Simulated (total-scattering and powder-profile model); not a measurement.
# Al₂ZnS₄: the same powder, randomly packed and textured

Al₂ZnS₄ (space group P3̄m1, No. 164), a = 3.713 Å and c = 25.669 Å (computed by DFT). The lines were simulated for Cu Kα₁ radiation, once for crystallites that point in all directions alike and once for a sample with a preferred orientation. Lines that stand closer than their width are drawn as one, and each pattern is scaled to its own strongest.

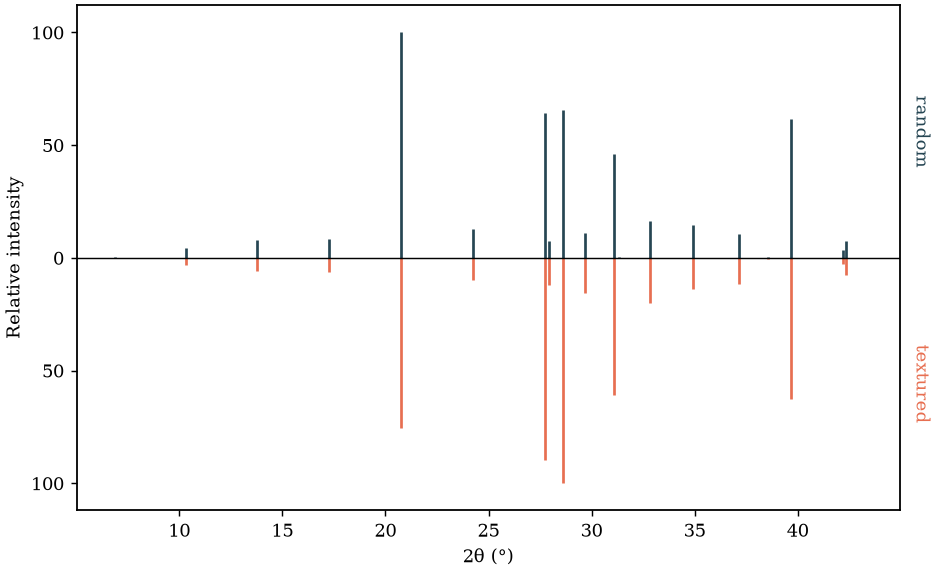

The clearest sign is the peak at 28.6°, (102): 65 % of the strongest in the random powder, 100 % in the textured one. The texture follows the March–Dollase function with parameter 0.7, under 1: crystallites lie mostly with (110) planes parallel to the sample's surface, as plates do, and reflections of planes near to them gain. Positions don't change, so such a pattern still fits the lattice but not the intensities that the structure alone would give. The structure is taken as given: this run doesn't tell whether it is the form that the compound takes at room conditions.
